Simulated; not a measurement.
Te³⁺: atomic calculation

The Te³⁺ ion in the configuration [Kr] 4d10 5s2 5p1 (high spin). Computed at this level: non-relativistic Kohn-Sham, TPSS, spin-polarised, spherical densities, point nucleus (the in-house radial solver).

Input:
```
Z 52
configuration [Kr] 4d10 5s2 5p1 6s0 4f0 5d0 6p0
relativity non-relativistic
functional tpss,tpss
spin polarised
nucleus point
```

Energies in input and log are in hartree, lengths in bohr.

The run was one of a batch that the task file lists, launched with:
```bash
python <driver script> task.json out
```

The program's output:
```
1s      1   1.0000       -1119.28205148
2s      1   1.0000        -168.47581658
2p      1   3.0000        -158.07385307
3s      1   1.0000         -34.42101538
3p      1   3.0000         -30.06956550
3d      1   5.0000         -22.02397974
4s      1   1.0000          -6.75952501
4p      1   3.0000          -5.26100324
4d      1   5.0000          -2.73262409
5s      1   1.0000          -1.52775750
5p      1   1.0000          -1.17278410
6s      1   0.0000          -0.59605547
4f      1   0.0000          -0.45042125
5d      1   0.0000          -0.67354830
6p      1   0.0000          -0.48754539
1s      2   1.0000       -1119.28065640
2s      2   1.0000        -168.47549895
2p      2   3.0000        -158.07285657
3s      2   1.0000         -34.42009618
3p      2   3.0000         -30.06833719
3d      2   5.0000         -22.02270456
4s      2   1.0000          -6.75632727
4p      2   3.0000          -5.25754760
4d      2   5.0000          -2.72669047
5s      2   1.0000          -1.48128879
5p      2   0.0000          -1.12703678
6s      2   0.0000          -0.57869738
4f      2   0.0000          -0.42353600
5d      2   0.0000          -0.64144314
6p      2   0.0000          -0.46881761
Etot -6611.985843647302
Ekin 6609.585607861512
Encl -15648.63613345945
Eh 2597.1551135324007
Exc -170.0904315817657
err 3.2318721973390073e-06
it 12
```

Orbitals:

| orbital | occupation | energy (eV) | ⟨r⟩ (bohr) | outer maximum (bohr) |
| --- | --- | --- | --- | --- |
| 1s up | 1 | −30457.2 | 0.02923 | 0.0194 |
| 1s down | 1 | −30457.2 | 0.02923 | 0.0194 |
| 2s up | 1 | −4584.5 | 0.1260 | 0.107 |
| 2s down | 1 | −4584.5 | 0.1260 | 0.107 |
| 2p up | 3 | −4301.4 | 0.1074 | 0.0837 |
| 2p down | 3 | −4301.4 | 0.1074 | 0.0837 |
| 3s up | 1 | −936.644 | 0.3353 | 0.305 |
| 3s down | 1 | −936.619 | 0.3353 | 0.305 |
| 3p up | 3 | −818.235 | 0.3261 | 0.292 |
| 3p down | 3 | −818.201 | 0.3261 | 0.292 |
| 3d up | 5 | −599.303 | 0.2971 | 0.239 |
| 3d down | 5 | −599.268 | 0.2971 | 0.239 |
| 4s up | 1 | −183.936 | 0.7946 | 0.728 |
| 4s down | 1 | −183.849 | 0.7945 | 0.728 |
| 4p up | 3 | −143.159 | 0.8336 | 0.749 |
| 4p down | 3 | −143.065 | 0.8332 | 0.750 |
| 4d up | 5 | −74.358 | 0.9591 | 0.805 |
| 4d down | 5 | −74.197 | 0.9562 | 0.805 |
| 5s up | 1 | −41.572 | 1.992 | 1.80 |
| 5s down | 1 | −40.308 | 1.989 | 1.79 |
| 5p up | 1 | −31.913 | 2.247 | 2.01 |
| 5p down | 0 | −30.668 | 2.260 | 2.01 |
| 5d up | 0 | −18.328 | 3.047 | 2.66 |
| 5d down | 0 | −17.455 | 3.108 | 2.73 |
| 6s up | 0 | −16.219 | 4.201 | 4.05 |
| 4f up | 0 | −12.257 | 2.978 | 2.49 |

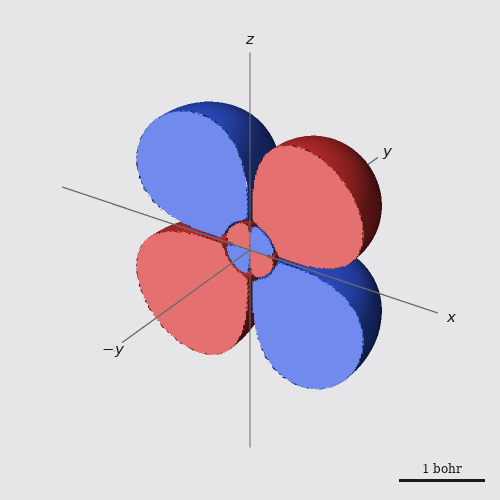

Fig. 1: One occupied orbital of up spin is shown. The surface of constant |ψ| that holds about 95 % of the electron is drawn, red where ψ is positive and blue where it is negative, with the half in front of the xz plane cut away and the cut face painted. The radial function comes from the spherical calculation and is multiplied by a real spherical harmonic; the overall sign is chosen so that the largest lobe of P(r) is positive. It is 4d(xz) of up spin. It has the nodal planes xy and yz and 1 radial node, at r = 0.365 bohr. The outermost maximum of P² lies at 0.805 bohr, ⟨r⟩ = 0.959 bohr, 90 % of the charge lies within 1.47 bohr, and the eigenvalue is −74.4 eV, with 5 electrons in the shell for this spin.

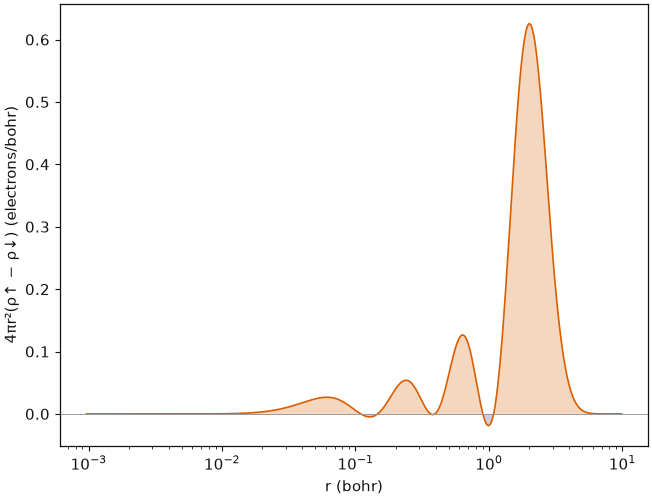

Fig. 2: The radial spin density. The curve integrates to 1 unpaired electron, held by 5p (+1). Its largest value, 0.625 electrons/bohr, lies near r = 2.0 bohr. Regions of the opposite sign hold 0.0024 electrons in all, from the polarisation of filled shells. At the nucleus the spin density is −0.420 bohr⁻³.

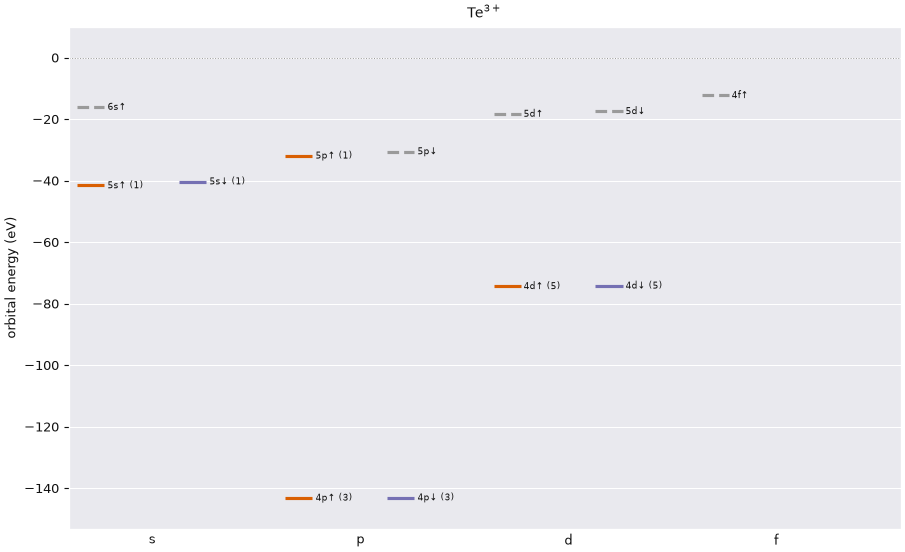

Fig. 3: The outer levels are drawn by angular momentum (occupations in brackets, up spins at the left of each column and down spins at the right, empty levels dashed). The highest occupied level is 5p up at −31.9 eV. The highest 5 occupied levels, from the top down, are 5p up (−31.9 eV), 5s down (−40.3 eV), 5s up (−41.6 eV), 4d down (−74.2 eV), 4d up (−74.4 eV). The lowest empty level drawn is 5p down at −30.7 eV. The largest exchange splitting (down less up) among the shells drawn in both spins is that of 5s, 1.26 eV. The measured ionisation energy (NIST) is 37.4 eV; minus the highest level, 31.9 eV, lies 15 % below it, as is usual for a semilocal functional, whose potential decays too fast. Relativity, left out here, matters at this nuclear charge.

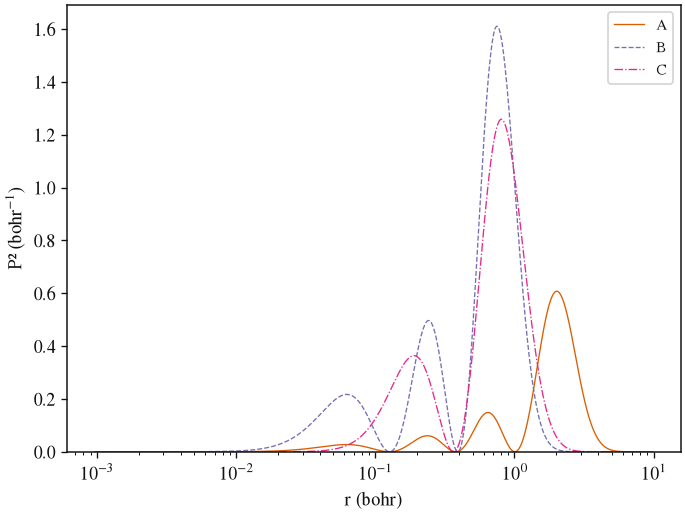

Fig. 4: The radial probability densities P² of 5p up, 4d up and 4p up. A is 5p up; B is 4p up; C is 4d up. 4p up: outer maximum at 0.749 bohr, ⟨r⟩ = 0.834 bohr, 2 nodes, eigenvalue −143.2 eV; 4d up: outer maximum at 0.805 bohr, ⟨r⟩ = 0.959 bohr, 1 node, eigenvalue −74.4 eV; 5p up: outer maximum at 2.01 bohr, ⟨r⟩ = 2.25 bohr, 3 nodes, eigenvalue −31.9 eV.

Summary:

| quantity | value |
| --- | --- |
| outcome | converged |
| total energy | −6611.9858 hartree |
| kinetic energy | 6609.5856 hartree |
| electron–nucleus energy | −15648.6361 hartree |
| Hartree energy | 2597.1551 hartree |
| exchange–correlation energy | −170.090432 hartree |
| radius at density 0.001 e/bohr³ | 3.65 bohr |
| SCF iterations | 12 |
| hardware | 1 thread of Arm Neoverse V2, 23 GiB of memory available, shared host |

Remarks:

Relativity is left out, which matters for an atom this heavy.

Timing: the run behind this took 0.21 s of wall time on one thread of Arm Neoverse V2. The machine was shared, so the time is rough.
